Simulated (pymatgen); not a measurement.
# V₄GeS₈: X-ray and neutron lines compared

V₄GeS₈ in the orthorhombic space group F222, with a = 9.674 Å, b = 9.679 Å and c = 9.723 Å (computed by DFT). The two patterns below are simulations from the same structure, for Cu Kα radiation (1.5418 Å) and neutrons of 1.225 Å (without magnetic scattering). The axis d doesn’t depend on the wavelength, so lines of the same planes stand at the same place.

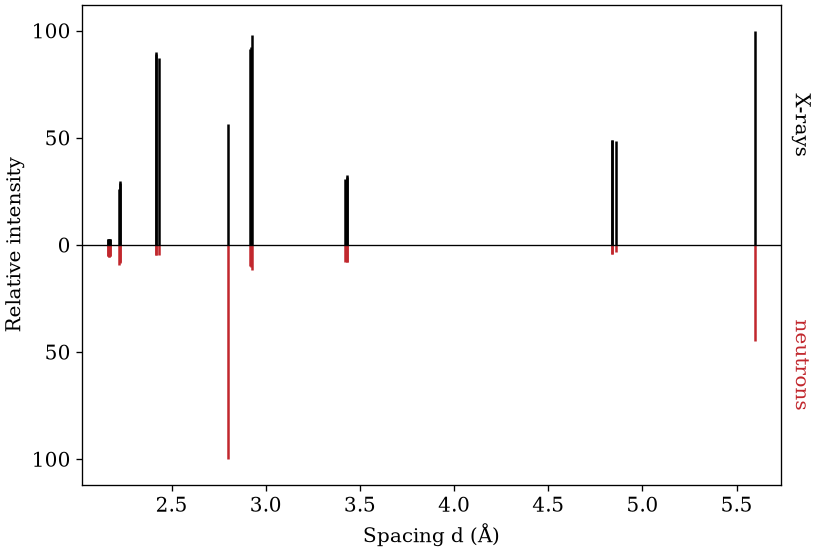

In the range that both cover, (111) (d = 5.596 Å) is the strongest line with X-rays and (222) (d = 2.798 Å) with neutrons. (222) goes from 57 % with X-rays to 100 % with neutrons. (113) goes from 98 % with X-rays to 11 % with neutrons. X-rays scatter from electrons, so Ge with 32 of them outweighs S with 16, and the atoms' scattering falls off towards small d. Neutrons scatter from nuclei, without such a fall-off, and with scattering lengths that have nothing to do with the number of electrons: 8.2 fm for Ge, −0.4 fm for V and 2.8 fm for S. The negative sign of V means a phase opposite to that of the other nuclei. Both patterns are scaled to their strongest line in the range shown; lines under about 1 % are missing. The run says nothing on whether this crystal structure is the stable one.

Run times and hardware (pymatgen, V4GeS8), all on 1 thread of Arm Neoverse V2, shared host:

| run | wall time |
| --- | --- |
| X-ray powder pattern | 1.3 s |
| neutron powder pattern | 1.3 s |
